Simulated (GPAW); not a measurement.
# Near-edge structure at the N K edge of Ti3AlN (Pm-3m)

Aim: the near-edge shape at the N K edge of Ti3AlN (Pm-3m), and what the core hole does to it.

Program: GPAW 26.7.0. Level of theory: X-ray absorption from dipole matrix elements to empty bands, plane-wave PAW LDA. Results are calculated unless marked as measured.

### Step 1. The starting structure

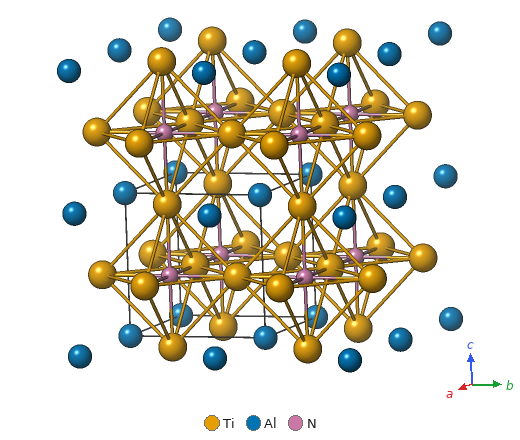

Start, viewed slightly off an axis; titanium orange, aluminium blue, nitrogen pink. 2×2×2 cells are drawn. Some periodic images of atoms are drawn too.

Coordinates:

```cif
data_structure
_symmetry_space_group_name_H-M 'Pm-3m'
_symmetry_Int_Tables_number 221
_cell_length_a 4.1170
_cell_length_b 4.1170
_cell_length_c 4.1170
_cell_angle_alpha 90.000
_cell_angle_beta 90.000
_cell_angle_gamma 90.000
_cell_volume 69.78
loop_
_atom_site_label
_atom_site_type_symbol
_atom_site_symmetry_multiplicity
_atom_site_Wyckoff_symbol
_atom_site_fract_x
_atom_site_fract_y
_atom_site_fract_z
_atom_site_occupancy
Ti1 Ti 3 c 0.00000 0.50000 0.50000 1
Al1 Al 1 a 0.00000 0.00000 0.00000 1
N1 N 1 b 0.50000 0.50000 0.50000 1
```

### Step 2. Ground state of the crystal

The ground state comes first: it tells whether the system has a gap, which decides how the excited electron is treated.

The input, scf.py:

```python
import numpy as np
from ase import Atoms
from ase.parallel import parprint, paropen
from gpaw import GPAW, PW, FermiDirac, Mixer, MixerDif, setup_paths
from gpaw.test import gen
setup_paths.insert(0, '.')
gen('N', name='nch1s', xcname='LDA', corehole=(1, 0, 0), write_xml=True)
from gpaw.mpi import world
world.barrier()

atoms = Atoms('Ti3AlN',
    cell=[[4.11700859, 0, 0],
     [0, 4.11700859, 0],
     [0, 0, 4.11700859]],
    scaled_positions=[[0, 0.5, 0.5],
     [0.5, 0.5, 0],
     [0.5, 0, 0.5],
     [0, 0, 0],
     [0.5, 0.5, 0.5]],
    pbc=True)
atoms.calc = calc = GPAW(legacy_gpaw=True, mode=PW(500), xc='LDA', setups={4: 'nch1s'},
    kpts={'size': (6, 6, 6), 'gamma': True}, occupations=FermiDirac(0.05),
    charge=0, mixer=Mixer(0.1, 5, 50), maxiter=150,
    convergence={'density': 0.0001}, txt='scf.txt')
energy = atoms.get_potential_energy() + calc.get_reference_energy()
ef = calc.get_fermi_level()
out = dict(energy=energy, fermi=ef, forces=atoms.get_forces().tolist())
parprint(f'all-electron energy {energy:.4f} eV, Fermi level {ef:.4f} eV')
ev = np.array([[calc.get_eigenvalues(k, s) for k in range(len(calc.get_ibz_k_points()))] for s in range(calc.get_number_of_spins())])
out['homo'], out['lumo'], out['counts'] = ev[ev < ef].max(), ev[ev > ef].min(), sorted(set((ev < ef).sum((0, 2)).tolist()))
out['filled'] = (ev[:, 0] < ef).sum(1).tolist()
import json
with paropen('out.json', 'w') as f:
    json.dump(out, f)
```

Run with:

```sh
> OMP_NUM_THREADS=1 mpirun -n 4 gpaw python scf.py
```

Numbers of over 12 decimals in the logs are rounded to 6 here.

Log:

```text
Input parameters:
  convergence: {density: 0.0001}
  kpts: {gamma: True,
         size: (6, 6, 6)}
  maxiter: 150
  mixer: {backend: pulay,
          beta: 0.1,
          method: separate,
          nmaxold: 5,
          weight: 50}
  mode: {ecut: 500.0,
         name: pw}
  occupations: {fixmagmom: False,
                name: fermi-dirac,
                width: 0.05}
  setups: {4: nch1s}

Initialize ...

[... PAW data sets ...]

Reference energy: -77571.142929  # eV

Spin-paired calculation

[... convergence settings ...]
Symmetries present (total): 48
  [... symmetry matrices ...]

216 k-points: 6 x 6 x 6 Monkhorst-Pack grid + [1/12,1/12,1/12]
20 k-points in the irreducible part of the Brillouin zone
       k-points in crystal coordinates                weights
   0:     0.00000000    0.00000000    0.00000000          1/216
   1:     0.16666667    0.00000000    0.00000000          6/216
   2:     0.16666667    0.16666667    0.00000000         12/216
   3:     0.16666667    0.16666667    0.16666667          8/216
   4:     0.33333333    0.00000000    0.00000000          6/216
   5:     0.33333333    0.16666667    0.00000000         24/216
   6:     0.33333333    0.16666667    0.16666667         24/216
   7:     0.33333333    0.33333333    0.00000000         12/216
   8:     0.33333333    0.33333333    0.16666667         24/216
   9:     0.33333333    0.33333333    0.33333333          8/216
          ...
  19:     0.50000000    0.50000000    0.50000000          1/216

Wave functions: Plane wave expansion
  Cutoff energy: 500.000 eV
  Number of coefficients (min, max): 1736, 1800
  Pulay-stress correction: 0.000000 eV/Ang^3 (de/decut=0.000000)
  Using FFTW library
  Wavefunction extrapolation:
    Improved wavefunction reuse through dual PAW basis

Occupation numbers: Fermi-Dirac:
  width: 0.0500  # eV

Eigensolver
   Davidson(niter=2)

Densities:
  Coarse grid: 24*24*24 grid
  Fine grid: 48*48*48 grid
  Total Charge: 0.000000

Density mixing:
  Method: separate
  Backend: pulay
  Linear mixing parameter: 0.1
  old densities: 5
  Width of damping distribution: 1.1
  Damping of long wavelength oscillations: 50

[... Hamiltonian set-up ...]
Number of atoms: 5
Number of atomic orbitals: 47
Number of bands in calculation: 31
Number of valence electrons: 44
Bands to converge: occupied

... initialized

Initializing position-dependent things.

Density initialized from atomic densities
Creating initial wave functions:
  31 bands from LCAO basis set

Positions:
   0 Ti     0.000000    2.058504    2.058504    ( 0.0000,  0.0000,  0.0000)
   1 Ti     2.058504    2.058504    0.000000    ( 0.0000,  0.0000,  0.0000)
   2 Ti     2.058504    0.000000    2.058504    ( 0.0000,  0.0000,  0.0000)
   3 Al     0.000000    0.000000    0.000000    ( 0.0000,  0.0000,  0.0000)
   4 N      2.058504    2.058504    2.058504    ( 0.0000,  0.0000,  0.0000)

Unit cell:
           periodic     x           y           z      points  spacing
  1. axis:    yes    4.117009    0.000000    0.000000    24     0.1715
  2. axis:    yes    0.000000    4.117009    0.000000    24     0.1715
  3. axis:    yes    0.000000    0.000000    4.117009    24     0.1715

  Lengths:   4.117009   4.117009   4.117009
  Angles:   90.000000  90.000000  90.000000

Effective grid spacing dv^(1/3) = 0.1715

iter:   1   -42.832365
iter:   2   -41.383528   -0.75  -1.25
iter:   3   -40.316715   -0.19  -1.34
iter:   4   -40.359746   -1.40  -1.65
iter:   5   -40.462108   -1.68  -1.67
iter:   6   -40.371691   -1.10  -1.84
iter:   7   -40.397914   -1.68  -2.32
iter:   8   -40.348797   -2.22  -2.24
iter:   9   -40.349789   -2.75  -2.87
iter:  10   -40.350026c  -3.56  -3.04
iter:  11   -40.350424c  -3.87  -2.99
iter:  12   -40.350470c  -4.50  -2.96
iter:  13   -40.350494c  -4.94  -2.97
iter:  14   -40.350172c  -5.19  -2.95
iter:  15   -40.358313c  -2.77  -2.97
iter:  16   -40.348688c  -2.65  -2.52
[...]
iter:  21   -40.349132c  -5.84  -3.79
iter:  22   -40.349132c  -6.51  -3.88
iter:  23   -40.349130c  -5.11  -3.89
iter:  24   -40.349137c  -5.43  -4.47c
iter:  25   -40.349127c  -6.09  -4.29c
iter:  26   -40.349128c  -7.76c -4.44c

Converged after 26 iterations.

Dipole moment: (-0.000000, -0.000000, -0.000000) |e|*Ang

Energy contributions relative to reference atoms: (reference = -77571.142929)

Kinetic:        +30.831406
Potential:      -28.678453
External:        +0.000000
XC:             -42.192251
Entropy (-ST):   -0.041139
Local:           -0.289261
SIC:             +0.000000
--------------------------
Free energy:    -40.369698
Extrapolated:   -40.349128

Showing only first 2 kpts
 Kpt  Band  Eigenvalues  Occupancy
  0    20      7.17492    2.00000
  0    21      7.17492    2.00000
  0    22     10.21121    0.00000
  0    23     10.21121    0.00000

  1    20      7.24509    2.00000
  1    21      7.27381    2.00000
  1    22      9.76483    0.00000
  1    23      9.90957    0.00000

Fermi level: 8.99406

No gap
No difference between direct/indirect transitions

Forces in eV/Ang:
  0 Ti    0.00000    0.00000    0.00000
  1 Ti   -0.00000    0.00000    0.00000
  2 Ti    0.00000    0.00000   -0.00000
  3 Al    0.00000    0.00000    0.00000
  4 N     0.00000    0.00000    0.00000
Scalar-relativistic atomic LDA calculation for N (Nitrogen, Z=7)
Core hole in 1s state (1s occupation: 2.0)
300 radial gridpoints.
|------------------------------------------------|
|------------------------------------------------|
[... the atom generator's iteration count ...]

Energy contributions:
-------------------------
Kinetic:      +53.816217
XC:            -6.142385
Potential:   -101.727472
-------------------------
Total:        -54.053639

state      eigenvalue         ekin         rmax
-----------------------------------------------
1s^2.0 :   -14.019608    21.782698        0.149
2s^2.0 :    -0.676924     2.368146        1.016
2p^3.0 :    -0.265967     1.838177        0.965
-----------------------------------------------
(units: Bohr and Hartree)

Generating PAW setup
Kinetic energy of the core from tauc = 43.592016
Cutoffs:
rc(s)=1.140
rc(p)=1.000
rc(d)=1.090
rc(vbar)=1.120
rc(comp)=1.090
rc(nct)=1.140

Kinetic energy of the core states: 43.565395
Charge: 0.0
Core electrons: 2.0
Valence electrons: 5.0
Pseudo-core charge: 0.013034
Shape function alpha=8.417
Pseudo-electron charge 5.012684
state    eigenvalue         norm
--------------------------------
2s(2) :    -0.676924     1.071713
*s    :     0.323076
2p(3) :    -0.265967     0.952074
*p    :     0.734033
*d    :     0.000000
--------------------------------

Diagonalizing with gridspacing h=0.050

state   all-electron     PAW
-------------------------------
2s:      -0.676924    -0.677975
2p:      -0.265967    -0.268121
*d:                    0.048644
*f:                    0.076426
-------------------------------
all-electron energy -77611.4921 eV, Fermi level 8.9941 eV
```

The job ended after 12 s (4 MPI ranks of Arm Neoverse V2, shared host; peak memory 0.2 GiB; 46 s of CPU time).

The mesh shows no gap, so the system is treated as a metal and the core electron is put at the Fermi level (neutral cell).

### Step 3. Spectrum without a core hole, N atom 5

Without a hole the spectrum is the empty density of states of the right symmetry on the absorber, weighted by matrix elements. It needs only the small cell and serves as the baseline. The data set with a hole of occupation 0 only carries the core orbital.

The absorber has 6 Ti at 2.06 Å (octahedral, site symmetry m-3m).

The input, xas.py:

```python
import numpy as np
from ase import Atoms
from ase.parallel import parprint, paropen
from gpaw import GPAW, PW, FermiDirac, Mixer, MixerDif, setup_paths
from gpaw.test import gen
setup_paths.insert(0, '.')
gen('N', name='nch1s', xcname='LDA', corehole=(1, 0, 0), write_xml=True)
from gpaw.mpi import world
world.barrier()

atoms = Atoms('Ti3AlN',
    cell=[[4.11700859, 0, 0],
     [0, 4.11700859, 0],
     [0, 0, 4.11700859]],
    scaled_positions=[[0, 0.5, 0.5],
     [0.5, 0.5, 0],
     [0.5, 0, 0.5],
     [0, 0, 0],
     [0.5, 0.5, 0.5]],
    pbc=True)
atoms.calc = calc = GPAW(legacy_gpaw=True, mode=PW(500), xc='LDA', setups={4: 'nch1s'},
    kpts={'size': (8, 8, 8), 'gamma': True}, occupations=FermiDirac(0.1),
    charge=0, mixer=Mixer(0.1, 5, 50), maxiter=150,
    convergence={'density': 0.0001}, txt='scf.txt')
energy = atoms.get_potential_energy() + calc.get_reference_energy()
ef = calc.get_fermi_level()
out = dict(energy=energy, fermi=ef, forces=atoms.get_forces().tolist())
parprint(f'all-electron energy {energy:.4f} eV, Fermi level {ef:.4f} eV')
ev = np.array([[calc.get_eigenvalues(k, s) for k in range(len(calc.get_ibz_k_points()))] for s in range(calc.get_number_of_spins())])
out['homo'], out['lumo'], out['counts'] = ev[ev < ef].max(), ev[ev > ef].min(), sorted(set((ev < ef).sum((0, 2)).tolist()))
out['filled'] = (ev[:, 0] < ef).sum(1).tolist()

from ase.units import Ha
from gpaw.xas import dipole_matrix_elements
nb = int(calc.get_number_of_electrons() / 2) + 60
top, nb = nb, nb + 8 + nb // 12
nscf = calc.fixed_density(kpts={'size': (8, 8, 8), 'gamma': True}, nbands=nb,
    convergence={'bands': top, 'eigenstates': 1e-5}, maxiter=60, txt='nscf.txt')
cell = atoms.cell.array
ops = [cell.T @ U.T @ np.linalg.inv(cell.T) for U in nscf.wfs.kd.symmetry.op_scc]
E = np.arange(-25, 34, 0.1)
fwhm = np.interp(E, [4, 25], [0.9, 3.5])
Y, X, zero, highest = 0, 0, 1e9, 1e9
for spin in range(nscf.get_number_of_spins()):
    wfs = nscf.wfs
    A = dipole_matrix_elements(wfs.setups[4])
    eps = np.zeros((wfs.kd.nibzkpts, nb))
    d = np.zeros((3, A.shape[1], wfs.kd.nibzkpts, nb), complex)
    for kpt in wfs.kpt_u:
        if kpt.s == spin and 4 in kpt.P_ani:
            eps[kpt.k] = kpt.eps_n * Ha
            d[:, :, kpt.k] = (kpt.weight * wfs.nspins / 2) ** 0.5 * np.inner(A, kpt.P_ani[4])
    world.sum(eps)
    world.sum(d)
    T = np.einsum('amkn,bmkn->abkn', d, d.conj()).real
    T = sum(np.einsum('ai,ijkn,bj->abkn', R, T, R) for R in ops) / len(ops)
    empty = eps > ef
    zero, highest = min(zero, eps[empty].min()), min(highest, eps[:, top - 1].min())
    lines = [(eps, T, empty)] if spin == 0 else lines + [(eps, T, empty)]
for eps, T, empty in lines:
    f = np.einsum('aakn->akn', T).reshape(3, -1)
    x = eps.ravel() - zero
    w = np.interp(x, E, fwhm) / 2.35482
    g = np.exp(-0.5 * ((E[:, None] - x) / w) ** 2) / (w * (2 * np.pi) ** 0.5)
    Y = Y + (f * empty.ravel()) @ g.T
    X = X + (f * ~empty.ravel()) @ g.T
out.update(E=E.round(2).tolist(), xas=Y.tolist(), xes=X.tolist(), zero=zero, valid=highest - zero, nk=len(eps), nb=nb)
for i in range(0, len(E), 10):
    parprint(f'{E[i]:7.2f}', *(f'{v:10.3e}' for v in Y[:, i]))
import json
with paropen('out.json', 'w') as f:
    json.dump(out, f)
```

Run with:

```sh
> OMP_NUM_THREADS=1 mpirun -n 4 gpaw python xas.py
```

Log:

```text
Input parameters:
  convergence: {density: 0.0001}
  kpts: {gamma: True,
         size: (8, 8, 8)}
  maxiter: 150
  mixer: {backend: pulay,
          beta: 0.1,
          method: separate,
          nmaxold: 5,
          weight: 50}
  mode: {ecut: 500.0,
         name: pw}
  occupations: {fixmagmom: False,
                name: fermi-dirac,
                width: 0.1}
  setups: {4: nch1s}

Initialize ...

[...]
*p    :     0.734033
*d    :     0.000000
--------------------------------

Diagonalizing with gridspacing h=0.050

state   all-electron     PAW
-------------------------------
2s:      -0.676924    -0.677975
2p:      -0.265967    -0.268121
*d:                    0.048644
*f:                    0.076426
-------------------------------
all-electron energy -77611.4967 eV, Fermi level 8.9684 eV
[...]
32.00  1.265e-04  1.265e-04  1.265e-04
  33.00  1.374e-04  1.374e-04  1.374e-04
[key lines of the parts left out:]
Converged after 36 iterations.
Dipole moment: (-0.000000, 0.000000, -0.000000) |e|*Ang
Free energy:    -40.432602
Fermi level: 8.96845
```

The job ended after 42 s (4 MPI ranks; peak memory 0.28 GiB).

The N K spectrum, N atom 5, no core hole (energy from the lowest empty level; intensity scaled to a mean of 1 over the first 20 eV):

| E (eV) | intensity |
| --- | --- |
| -2.0 | 0.00 |
| -0.5 | 0.11 |
| 1.0 | 0.67 |
| 2.5 | 1.81 |
| 4.0 | 1.47 |
| 5.5 | 1.46 |
| 7.0 | 1.13 |
| 8.5 | 1.33 |
| 10.0 | 0.47 |
| 11.5 | 0.52 |
| 13.0 | 1.14 |
| 14.5 | 1.15 |
| 16.0 | 0.58 |
| 17.5 | 0.57 |
| 19.0 | 0.88 |
| 20.5 | 0.68 |
| 22.0 | 0.43 |
| 23.5 | 0.41 |
| 25.0 | 0.50 |
| 26.5 | 0.54 |
| 28.0 | 0.58 |
| 29.5 | 0.60 |
| 31.0 | 0.69 |

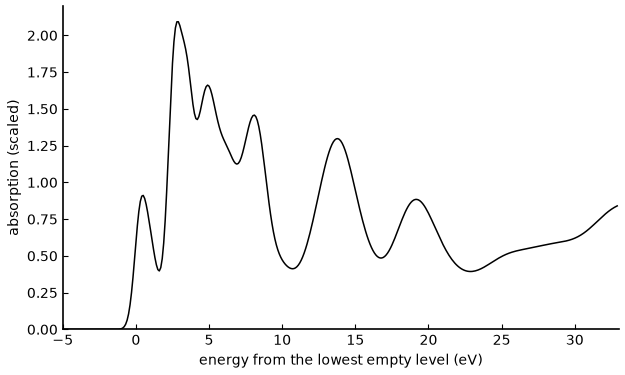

The N K edge, N atom 5, no core hole: main maxima at 2.9, 4.9 and 8.1 eV.

Main maxima below 24 eV (height): 0.5 eV (0.91), 2.9 eV (2.09), 4.9 eV (1.66), 8.1 eV (1.46), 13.8 eV (1.30) and 19.2 eV (0.88). A K edge sees empty p states; the first features are N p mixed into the empty d states of the Ti neighbours, and the broad ones above probably into the cations' higher empty bands.

The same matrix elements for filled bands give the N K emission of N atom 5 (ground-state approximation; energy from the lowest empty level, largest value 1):

| E (eV) | emission |
| --- | --- |
| -24.0 | 0.00 |
| -22.5 | 0.00 |
| -21.0 | 0.00 |
| -19.5 | 0.00 |
| -18.0 | 0.00 |
| -16.5 | 0.00 |
| -15.0 | 0.00 |
| -13.5 | 0.00 |
| -12.0 | 0.00 |
| -10.5 | 0.00 |
| -9.0 | 0.00 |
| -7.5 | 0.03 |
| -6.0 | 0.58 |
| -4.5 | 0.91 |
| -3.0 | 0.08 |
| -1.5 | 0.02 |
| 0.0 | 0.03 |
| 1.5 | 0.00 |
| 3.0 | 0.00 |

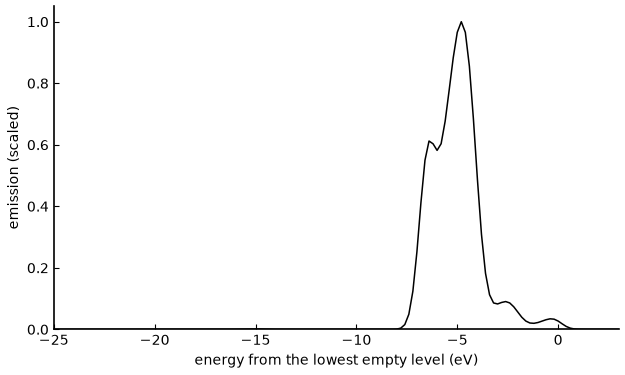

X-ray emission from the filled bands.

Emission maxima: -4.8 eV (1.00).

### Step 4. Reference energy of the supercell

The photon energy needs a difference of total energies, so the cell and mesh of the coming hole run are first run without a hole.

Changes to scf.py since step 2:

```diff
@@ -10,14 +10,29 @@
 
-atoms = Atoms('Ti3AlN',
-    cell=[[4.11700859, 0, 0],
-     [0, 4.11700859, 0],
-     [0, 0, 4.11700859]],
-    scaled_positions=[[0, 0.5, 0.5],
+atoms = Atoms('Ti12Al4N4',
+    cell=[[4.11700859, 4.11700859, 4.11700859],
+     [-4.11700859, 4.11700859, -4.11700859],
+     [-4.11700859, 4.11700859, 4.11700859]],
+    scaled_positions=[[0.25, 0, 0.25],
+     [0.75, 0.5, 0.25],
+     [0.25, 0.5, 0.75],
+     [0.75, 0, 0.75],
+     [0.5, 0.25, 0.75],
+     [0, 0.75, 0.75],
+     [0.5, 0.75, 0.25],
+     [0, 0.25, 0.25],
+     [0.25, 0.75, 0],
+     [0.75, 0.25, 0],
+     [0.25, 0.25, 0.5],
+     [0.75, 0.75, 0.5],
+     [0, 0, 0],
      [0.5, 0.5, 0],
+     [0, 0.5, 0.5],
      [0.5, 0, 0.5],
-     [0, 0, 0],
-     [0.5, 0.5, 0.5]],
+     [0.5, 0, 0],
+     [0, 0.5, 0],
+     [0.5, 0.5, 0.5],
+     [0, 0, 0.5]],
     pbc=True)
-atoms.calc = calc = GPAW(legacy_gpaw=True, mode=PW(500), xc='LDA', setups={4: 'nch1s'},
-    kpts={'size': (6, 6, 6), 'gamma': True}, occupations=FermiDirac(0.05),
+atoms.calc = calc = GPAW(legacy_gpaw=True, mode=PW(500), xc='LDA', setups={16: 'nch1s'},
+    kpts={'size': (4, 4, 4), 'gamma': True}, occupations=FermiDirac(0.1),
     charge=0, mixer=Mixer(0.1, 5, 50), maxiter=150,
```

Run with:

```sh
> OMP_NUM_THREADS=1 mpirun -n 4 gpaw python scf.py
```

Log:

```text
Input parameters:
  convergence: {density: 0.0001}
  kpts: {gamma: True,
         size: (4, 4, 4)}
  maxiter: 150
  mixer: {backend: pulay,
          beta: 0.1,
          method: separate,
          nmaxold: 5,
          weight: 50}
  mode: {ecut: 500.0,
         name: pw}
  occupations: {fixmagmom: False,
                name: fermi-dirac,
                width: 0.1}
  setups: {16: nch1s}

Initialize ...

[...]
2s(2) :    -0.676924     1.071713
*s    :     0.323076
2p(3) :    -0.265967     0.952074
*p    :     0.734033
*d    :     0.000000
--------------------------------

Diagonalizing with gridspacing h=0.050

state   all-electron     PAW
-------------------------------
2s:      -0.676924    -0.677975
2p:      -0.265967    -0.268121
*d:                    0.048644
*f:                    0.076426
-------------------------------
all-electron energy -310445.9872 eV, Fermi level 8.9654 eV
[key lines of the parts left out:]
Converged after 28 iterations.
Dipole moment: (-0.000000, 0.000000, -0.000000) |e|*Ang
Free energy:   -161.728665
Fermi level: 8.96538
```

It took 3.2 min on 4 MPI ranks; peak memory 0.49 GiB.

Reference energy: -310445.987 eV with the cores included.

(Part 1 of 3 ends here.)

[Banner, clock and machine lines of the logs are left out without a mark of their own.]

[Logs are printed without paths, hosts, clocks, repeated set-up lines and the standing remarks that a program may print on its own settings, such as how far it seeks lower states.]

[Hosts, paths, dates, database ids (printed as entryN), source tags and the programs' standing remarks are cut or masked in the printed files.]

[Lists of maxima count a maximum above −3 eV only where it reaches 4 % of the highest in the window and stands out from its surroundings by 2 % of it (1.5 % where it reaches 55 %); shoulders and weaker maxima are passed over, and of the rest the first, up to two pre-edge ones and the few strongest are named.]
